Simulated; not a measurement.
C$_{3}$H$_{7}$NOSi: molecular dynamics (part 1 of 2)

System: C$_{3}$H$_{7}$NOSi.
Method: RKS BLYP-d3bjatm/6-31G*.

The geometry comes from this level: PBE0-D4/def2-TZVP. Figures and captions count atoms from 1; the log counts them from 0 in places.

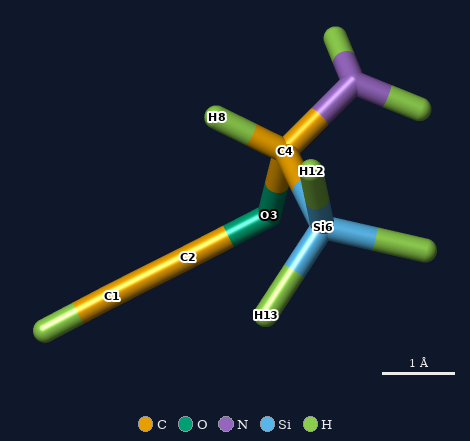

Figure 1. The input geometry (stick view, seen at a tilt; atoms are numbered from 1 in the order of the input).

Input
```yaml
crystal:
  periodic: [false, false, false]
  atoms:
    - {symbol: C, position_ang: [-1.397543, -2.544233, -0.512400]}
    - {symbol: C, position_ang: [-0.851958, -1.720714, 0.171786]}
    - {symbol: O, position_ang: [-0.257611, -0.841824, 0.900794]}
    - {symbol: C, position_ang: [0.646292, 0.095452, 0.144621]}
    - {symbol: N, position_ang: [1.617422, 0.632366, 0.994279]}
    - {symbol: Si, position_ang: [-0.417152, 1.472638, -0.635514]}
    - {symbol: H, position_ang: [-1.896718, -3.279912, -1.093578]}
    - {symbol: H, position_ang: [1.119236, -0.528187, -0.619425]}
    - {symbol: H, position_ang: [2.238864, -0.053695, 1.400412]}
    - {symbol: H, position_ang: [1.248033, 1.243140, 1.708455]}
    - {symbol: H, position_ang: [-0.739656, 2.434471, 0.451936]}
    - {symbol: H, position_ang: [0.371490, 2.153052, -1.692570]}
    - {symbol: H, position_ang: [-1.660500, 0.902745, -1.204196]}
basis:
  gaussian: {orbitals: "6-31G*"}
hamiltonian: {xc: {name: BLYP}, dispersion: d3bjatm}
md: {timestep: 0.5 fs, n_steps: 20, ensemble: nve, temperature: 1000, initial_velocities: maxwell_boltzmann, seed: 890}
```

Run on 4 threads of Arm Neoverse V1, 23 GiB of memory available, shared host.

Launched with:
```bash
dft run in.yaml --threads 4 --pin off --events-out ev --progress --plain --max-ram 10444MiB
```

Output
```
Functional definition: BLYP
  name "BLYP"
  cite "Becke, Phys. Rev. A 38, 3098 (1988) doi:10.1103/PhysRevA.38.3098"
  cite "Lee, Yang & Parr, Phys. Rev. B 37, 785 (1988) doi:10.1103/PhysRevB.37.785"
  parameter beta = 0.0042
  parameter a = 0.04918
  parameter b = 0.132
  parameter c = 0.2533
  parameter d = 0.349
  exchange = b88_x(beta = beta)
  correlation = lyp_c(a = a, b = b, c = c, d = d)
1322 factors; their error is unknown
mean field evaluation 1: about -14622.5920 eV, gradient 7.0e1 eV
mean field evaluation 2: about -14608.2108 eV, gradient 1.0e2 eV
mean field evaluation 4: about -14633.0243 eV, gradient 1.3e1 eV
mean field evaluation 8: about -14633.4187 eV, gradient 1.0e-1 eV
mean field evaluation 16: about -14633.3270 eV, gradient 2.6e-3 eV
mean field -14633.32700416 eV, -537.7648485778 hartree, gradient 5.0e-5 eV, S^2 0.000000; 0 other end points of the search recorded, 0 dependent functions left out
the calculation of the forces begins
reference -14633.32734653 eV, -537.7648611595 hartree; 27, 27 occupied and 81, 81 virtual orbitals, 1322 factors
md step     0: t =     0.00 fs  T =  1000.0 K  F+E_penalty+E_count = -14633.94108947 eV  E_kin = 1.421860 eV  conserved = -14632.51922948 eV  (30 SCF iters)
these checks for a lower state are left out or cut short: starts, cluster_reference, orbital_swaps, neighbouring_geometries, increment
1322 factors; their error is unknown
mean field -14633.31609340 eV, -537.7644476146 hartree, gradient 8.7e-6 eV, S^2 0.000000; 0 other end points of the search recorded, 0 dependent functions left out
[... from here on the field's lines of each further geometry are left out, up to the last ...]
md step     1: t =     0.50 fs  T =   992.4 K  F+E_penalty+E_count = -14633.93004477 eV  E_kin = 1.411057 eV  conserved = -14632.51898815 eV  (34 SCF iters, 3 dispersion substeps)
md step     2: t =     1.00 fs  T =   951.0 K  F+E_penalty+E_count = -14633.86994079 eV  E_kin = 1.352178 eV  conserved = -14632.51776299 eV  (32 SCF iters, 3 dispersion substeps)
md step     3: t =     1.50 fs  T =   888.9 K  F+E_penalty+E_count = -14633.78008428 eV  E_kin = 1.263919 eV  conserved = -14632.51616554 eV  (32 SCF iters, 3 dispersion substeps)
md step     4: t =     2.00 fs  T =   823.4 K  F+E_penalty+E_count = -14633.68556717 eV  E_kin = 1.170716 eV  conserved = -14632.51485099 eV  (33 SCF iters, 3 dispersion substeps)
md step     5: t =     2.50 fs  T =   768.8 K  F+E_penalty+E_count = -14633.60729744 eV  E_kin = 1.093131 eV  conserved = -14632.51416662 eV  (32 SCF iters, 3 dispersion substeps)
md step     6: t =     3.00 fs  T =   733.1 K  F+E_penalty+E_count = -14633.55648656 eV  E_kin = 1.042404 eV  conserved = -14632.51408290 eV  (32 SCF iters, 3 dispersion substeps)
md step     7: t =     3.50 fs  T =   717.6 K  F+E_penalty+E_count = -14633.53473534 eV  E_kin = 1.020337 eV  conserved = -14632.51439834 eV  (32 SCF iters, 3 dispersion substeps)
md step     8: t =     4.00 fs  T =   718.8 K  F+E_penalty+E_count = -14633.53693171 eV  E_kin = 1.021984 eV  conserved = -14632.51494813 eV  (32 SCF iters, 3 dispersion substeps)
md step     9: t =     4.50 fs  T =   730.2 K  F+E_penalty+E_count = -14633.55391490 eV  E_kin = 1.038272 eV  conserved = -14632.51564304 eV  (33 SCF iters, 3 dispersion substeps)
md step    10: t =     5.00 fs  T =   743.9 K  F+E_penalty+E_count = -14633.57413481 eV  E_kin = 1.057734 eV  conserved = -14632.51640046 eV  (33 SCF iters, 3 dispersion substeps)
md step    11: t =     5.50 fs  T =   751.2 K  F+E_penalty+E_count = -14633.58519922 eV  E_kin = 1.068122 eV  conserved = -14632.51707722 eV  (34 SCF iters, 3 dispersion substeps)
md step    12: t =     6.00 fs  T =   744.7 K  F+E_penalty+E_count = -14633.57627154 eV  E_kin = 1.058814 eV  conserved = -14632.51745733 eV  (34 SCF iters, 3 dispersion substeps)
md step    13: t =     6.50 fs  T =   720.3 K  F+E_penalty+E_count = -14633.54144760 eV  E_kin = 1.024128 eV  conserved = -14632.51731921 eV  (33 SCF iters, 3 dispersion substeps)
md step    14: t =     7.00 fs  T =   679.7 K  F+E_penalty+E_count = -14633.48302745 eV  E_kin = 0.966441 eV  conserved = -14632.51658679 eV  (34 SCF iters, 3 dispersion substeps)
md step    15: t =     7.50 fs  T =   630.8 K  F+E_penalty+E_count = -14633.41238042 eV  E_kin = 0.896881 eV  conserved = -14632.51549896 eV  (34 SCF iters, 3 dispersion substeps)
md step    16: t =     8.00 fs  T =   584.8 K  F+E_penalty+E_count = -14633.34606399 eV  E_kin = 0.831462 eV  conserved = -14632.51460160 eV  (34 SCF iters, 3 dispersion substeps)
md step    17: t =     8.50 fs  T =   550.8 K  F+E_penalty+E_count = -14633.29762383 eV  E_kin = 0.783210 eV  conserved = -14632.51441334 eV  (33 SCF iters, 3 dispersion substeps)
md step    18: t =     9.00 fs  T =   531.0 K  F+E_penalty+E_count = -14633.27002442 eV  E_kin = 0.755034 eV  conserved = -14632.51499067 eV  (32 SCF iters, 3 dispersion substeps)
md step    19: t =     9.50 fs  T =   519.8 K  F+E_penalty+E_count = -14633.25488488 eV  E_kin = 0.739043 eV  conserved = -14632.51584153 eV  (34 SCF iters, 3 dispersion substeps)
the calculation of the forces begins
reference -14632.63155363 eV, -537.7392912418 hartree; 27, 27 occupied and 81, 81 virtual orbitals, 1322 factors
1322 factors; their error is unknown
mean field evaluation 192: about -14632.7197 eV, gradient 9.2e-1 eV
mean field -14632.63120771 eV, -537.7392785295 hartree, gradient 3.7e-5 eV, S^2 0.000000; 1 other end points of the search recorded, 0 dependent functions left out
the calculation of the forces begins
reference -14632.63155363 eV, -537.7392912418 hartree; 27, 27 occupied and 81, 81 virtual orbitals, 1322 factors
md step    20: t =    10.00 fs  T =   508.7 K  F+E_penalty+E_count = -14633.23966071 eV  E_kin = 0.723343 eV  conserved = -14632.51631749 eV  (33 SCF iters, 3 dispersion substeps)
```

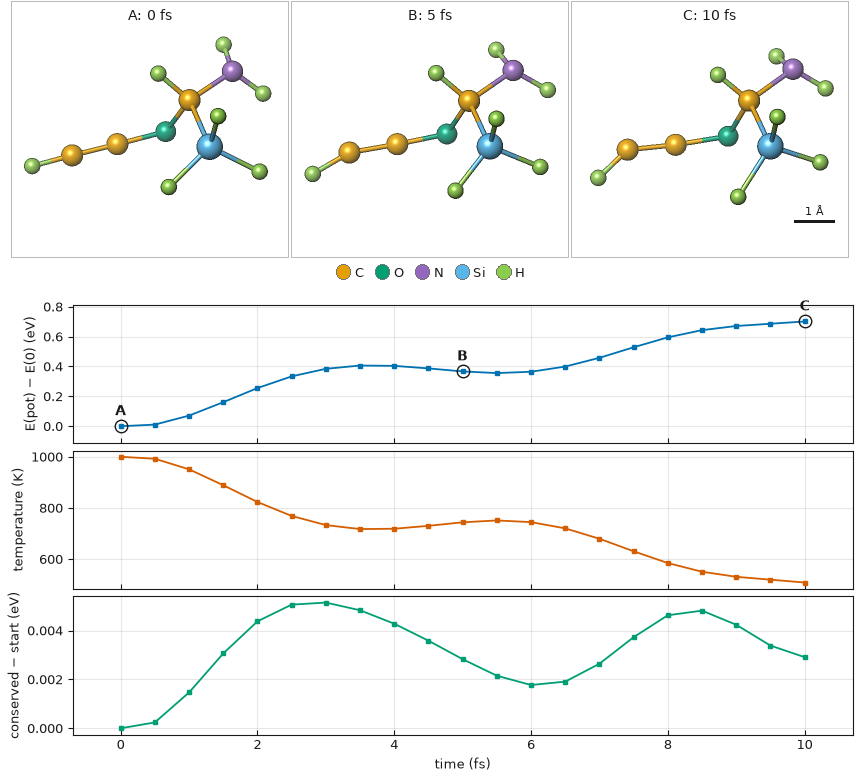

Figure 2. Frames of the molecular dynamics (ball-and-stick, seen at a tilt) above the curves, on which the letters mark them. The trajectory kept here has 21 frames over 10 fs. The temperature starts at 1000 K, ranges from 509 to 1000 K and averages 633 K over the second half. The potential energy ends 0.701 eV above its first value. The conserved quantity stays within 0.0051 eV. After an unweighted best fit of the last frame on the first, the root-mean-square displacement is 0.20 Å, and H9 has moved furthest (0.35 Å).

```
Total energy: -14633.24000663 eV, -537.7616514772 hartree
Atom 0 at    -1.291404    -2.693018    -0.532041 Å, force     0.152228     0.887960     0.710797 eV/Å
Atom 1 at    -0.881920    -1.767185     0.182317 Å, force     0.285982     1.346797     0.709901 eV/Å
Atom 2 at    -0.356696    -0.747298     0.913850 Å, force    -0.454732    -1.842788    -1.221303 eV/Å
Atom 3 at     0.629141     0.132192     0.067272 Å, force     0.854181     0.323055     2.318006 eV/Å
Atom 4 at     1.681535     0.624713     0.994005 Å, force    -0.582264    -1.497303    -2.070729 eV/Å
Atom 5 at    -0.401707     1.481492    -0.617294 Å, force    -1.035314     2.104077    -1.457755 eV/Å
Atom 6 at    -2.169221    -3.050962    -1.026053 Å, force    -0.010888    -0.482214    -0.318198 eV/Å
Atom 7 at     1.079037    -0.537593    -0.616862 Å, force     0.649573    -0.999452    -0.844664 eV/Å
Atom 8 at     1.919837    -0.234853     1.473139 Å, force     0.826424    -0.372374     0.508911 eV/Å
Atom 9 at     1.402235     1.272021     1.704173 Å, force    -0.902828     0.815924     0.481529 eV/Å
Atom 10 at    -0.491543     2.257308     0.672853 Å, force    -0.164556     0.435182    -0.414082 eV/Å
Atom 11 at     0.341644     2.223627    -1.836575 Å, force    -0.641387    -0.581453     1.264760 eV/Å
Atom 12 at    -1.853112     1.190208    -1.100497 Å, force     1.023581    -0.137411     0.332829 eV/Å
Dipole moment:     0.103987     0.216958     0.076219 e Å
```

Trajectory as extended XYZ (Å, eV, eV/Å), 21 frames, from step=0 to step=20
```
13
Properties=species:S:1:pos:R:3:forces:R:3 step=0 time_fs=0.0 energy=-14633.94109 temperature=1000.0
C    -1.3975   -2.5442   -0.5124   -0.7535  -1.1546  -1.0148
C    -0.8520   -1.7207    0.1718    0.1681   0.3128   0.4078
O    -0.2576   -0.8418    0.9008    0.0625   0.3384   1.1847
C     0.6463    0.0955    0.1446    0.1004   0.2254  -0.4800
N     1.6174    0.6324    0.9943    0.4662   0.4410  -0.2690
Si   -0.4172    1.4726   -0.6355   -0.0754   0.0995  -0.1093
H    -1.8967   -3.2799   -1.0936   -0.1389  -0.2034  -0.1429
H     1.1192   -0.5282   -0.6194    0.1538  -0.1619  -0.2145
H     2.2389   -0.0537    1.4004    0.3436  -0.3968   0.2844
H     1.2480    1.2431    1.7085   -0.1978   0.2953   0.4448
H    -0.7397    2.4345    0.4519   -0.0451   0.1271   0.1181
H     0.3715    2.1531   -1.6926    0.0636   0.1144  -0.1488
H    -1.6605    0.9027   -1.2042   -0.1476  -0.0373  -0.0605
13
Properties=species:S:1:pos:R:3:forces:R:3 step=1 time_fs=0.5 energy=-14633.93004 temperature=992.4
C    -1.3919   -2.5520   -0.5135   -0.7424  -1.1161  -0.9705
C    -0.8515   -1.7209    0.1740   -0.1052  -0.0232   0.1123
O    -0.2628   -0.8371    0.9006    0.1248   0.3655   1.1531
C     0.6433    0.0977    0.1408    0.4181   0.0028  -0.6289
N     1.6193    0.6348    0.9955    1.0603  -0.6983  -0.6741
Si   -0.4159    1.4727   -0.6354   -0.1530   0.0874   0.2907
H    -1.9230   -3.2778   -1.0997    0.0942   0.0931   0.1013
H     1.1228   -0.5374   -0.6337   -0.0569   0.1263   0.1681
H     2.2283   -0.0860    1.4048   -0.0620   0.1774   0.0446
H     1.2680    1.2421    1.7020   -0.4884   0.6774   0.9029
H    -0.7267    2.4221    0.4686   -0.0408   0.1394   0.0779
H     0.3552    2.1418   -1.6815    0.2968   0.3221  -0.4367
H    -1.6586    0.9252   -1.1949   -0.3454  -0.1539  -0.1409
13
Properties=species:S:1:pos:R:3:forces:R:3 step=2 time_fs=1.0 energy=-14633.86994 temperature=951.0
C    -1.3864   -2.5600   -0.5148   -0.7320  -1.0333  -0.8997
C    -0.8511   -1.7211    0.1762   -0.3792  -0.3667  -0.1872
O    -0.2680   -0.8323    0.9006    0.1824   0.3831   1.1109
C     0.6403    0.0999    0.1369    0.7091  -0.1899  -0.7278
N     1.6213    0.6371    0.9966    1.5318  -1.7427  -1.0323
Si   -0.4147    1.4727   -0.6353   -0.2440   0.0700   0.7026
H    -1.9491   -3.2754   -1.1057    0.3335   0.3608   0.3309
H     1.1263   -0.5462   -0.6475   -0.2401   0.3776   0.5024
H     2.2176   -0.1178    1.4093   -0.3990   0.7281  -0.1644
H     1.2869    1.2426    1.6978   -0.7248   0.9946   1.2854
H    -0.7138    2.4101    0.4855   -0.0344   0.1453   0.0286
H     0.3397    2.1313   -1.6715    0.5337   0.5344  -0.7343
H    -1.6574    0.9473   -1.1859   -0.5370  -0.2613  -0.2153
13
Properties=species:S:1:pos:R:3:forces:R:3 step=3 time_fs=1.5 energy=-14633.78008 temperature=888.9
C    -1.3811   -2.5682   -0.5163   -0.7087  -0.8950  -0.7920
C    -0.8508   -1.7214    0.1784   -0.6435  -0.7032  -0.4789
O    -0.2731   -0.8274    0.9008    0.2315   0.3864   1.0562
C     0.6376    0.1021    0.1328    0.9632  -0.3440  -0.7688
N     1.6236    0.6391    0.9976    1.8242  -2.5674  -1.2738
Si   -0.4134    1.4728   -0.6351   -0.3439   0.0544   1.0977
H    -1.9745   -3.2721   -1.1108    0.5578   0.5786   0.5271
H     1.1292   -0.5542   -0.6602   -0.3877   0.5807   0.7752
H     2.2059   -0.1479    1.4134   -0.6424   1.2066  -0.3243
H     1.3040    1.2455    1.6966   -0.8724   1.1740   1.5079
H    -0.7011    2.3984    0.5024   -0.0266   0.1461  -0.0284
H     0.3255    2.1221   -1.6633    0.7572   0.7366  -1.0195
H    -1.6576    0.9688   -1.1774   -0.7087  -0.3539  -0.2783
13
Properties=species:S:1:pos:R:3:forces:R:3 step=4 time_fs=2.0 energy=-14633.68557 temperature=823.4
C    -1.3759   -2.5765   -0.5179   -0.6633  -0.7005  -0.6445
C    -0.8506   -1.7218    0.1805   -0.8888  -1.0188  -0.7518
O    -0.2782   -0.8225    0.9012    0.2687   0.3714   0.9875
C     0.6350    0.1042    0.1285    1.1755  -0.4576  -0.7533
N     1.6262    0.6407    0.9983    1.9212  -3.0931  -1.3410
Si   -0.4122    1.4728   -0.6348   -0.4457   0.0510   1.4423
H    -1.9984   -3.2675   -1.1147    0.7511   0.7356   0.6782
H     1.1311   -0.5608   -0.6710   -0.4970   0.7316   0.9824
H     2.1927   -0.1751    1.4168   -0.7898   1.5877  -0.4303
H     1.3190    1.2512    1.6990   -0.9150   1.1646   1.5116
H    -0.6884    2.3870    0.5193   -0.0184   0.1435  -0.0911
H     0.3130    2.1146   -1.6575    0.9474   0.9114  -1.2653
H    -1.6595    0.9894   -1.1696   -0.8461  -0.4267  -0.3248
13
Properties=species:S:1:pos:R:3:forces:R:3 step=5 time_fs=2.5 energy=-14633.60730 temperature=768.8
C    -1.3708   -2.5850   -0.5197   -0.5905  -0.4561  -0.4594
C    -0.8506   -1.7225    0.1825   -1.1067  -1.3005  -0.9958
O    -0.2833   -0.8176    0.9016    0.2914   0.3348   0.9040
C     0.6326    0.1062    0.1241    1.3439  -0.5321  -0.6869
N     1.6292    0.6417    0.9988    1.8422  -3.3027  -1.2218
Si   -0.4111    1.4729   -0.6343   -0.5414   0.0722   1.7020
H    -2.0206   -3.2611   -1.1169    0.9019   0.8287   0.7787
H     1.1319   -0.5656   -0.6795   -0.5677   0.8304   1.1248
H     2.1776   -0.1985    1.4191   -0.8493   1.8620  -0.4846
H     1.3319    1.2598    1.7051   -0.8611   0.9603   1.2901
H    -0.6757    2.3761    0.5359   -0.0107   0.1390  -0.1573
H     0.3028    2.1094   -1.6547    1.0845   1.0407  -1.4433
H    -1.6634    1.0090   -1.1626   -0.9365  -0.4765  -0.3506
```

The run behind this (13 atoms in its input) took 29 s of wall time on 4 threads of Arm Neoverse V1. The machine was shared with other jobs. The program was a development build.
